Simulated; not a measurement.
# EuAg: which moments are parallel?

EuAg in the orthorhombic space group Pnma. Collinear spins, PBEsol+U. Red arrows stand for moments up, blue ones for moments down; the arrows' direction in space is only a way to draw them. Other atoms are drawn small. Thin lines mark a cell that repeats in the calculation.

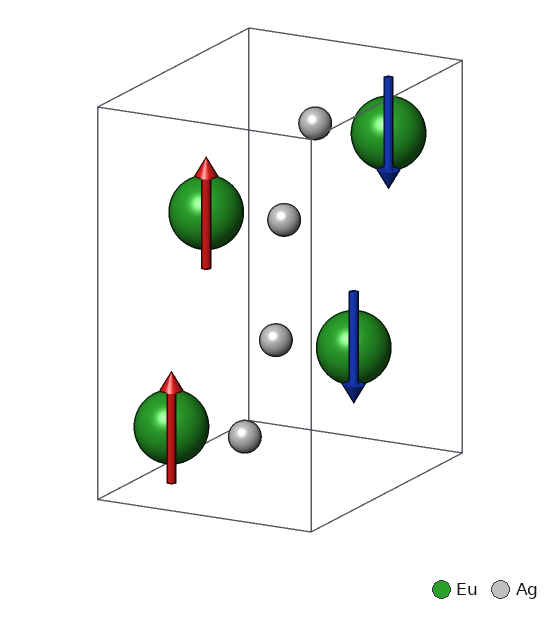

The Eu atoms carry 6.94 μB each, as the program attributes them to the atoms. Counted once each, as many moments point up as down, so the order is antiferromagnetic. Seen from any one Eu atom, all six Eu at 4.09 Å are antiparallel; both Eu at 4.27 Å are parallel; both Eu at 4.76 Å are parallel. Whether this order is the lowest in energy takes runs of other orders to tell.

Measured cost: 3.4 min on 4 threads of Arm Neoverse V2, shared host (SCF, PBEsol+U, spin-polarised, EuAg, 8 atoms, k-mesh 4×8×6, cutoff 420 eV).
